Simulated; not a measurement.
# The crystal structure of RbBr

RbBr (space group Pm3̄m, No. 221), with a = 3.968 Å. Cell and atoms were relaxed with LDA.

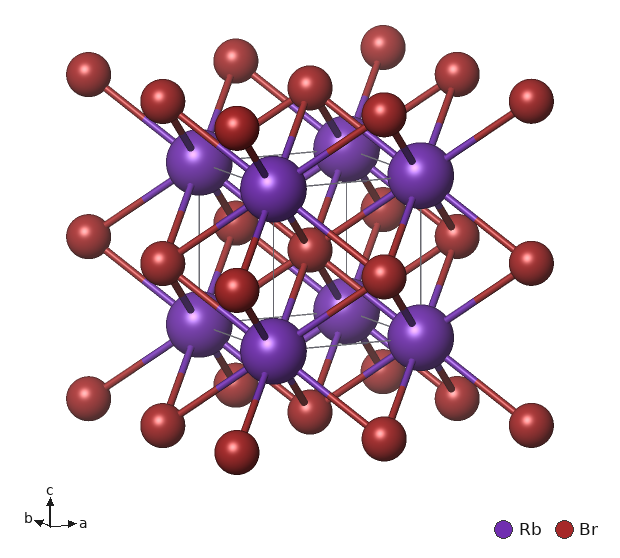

The frame is the conventional cell. Atoms beyond the cell are drawn where they complete the neighbours of those inside.

## Exercises

1. By how many Br atoms is Rb surrounded, and in which shape?
2. And seen from Br: to which atoms is it bound?
3. Which formula do these two numbers give?

## Answers

1. Eight Br, at the corners of a regular cube, 3.44 Å away.
2. To eight Rb.
3. Each Rb has 8 bonds to Br and each Br has 8 to Rb, so there is 8/8 = 1 Br for each Rb: RbBr.

This is not the usual form of RbBr, which has the space group Fm3̄m.

Run time: 1.2 s on 4 threads of Arm Neoverse V1, shared host (cell relaxation, LDA, RbBr, 2 atoms, k-mesh 8×8×8, cutoff 420 eV).
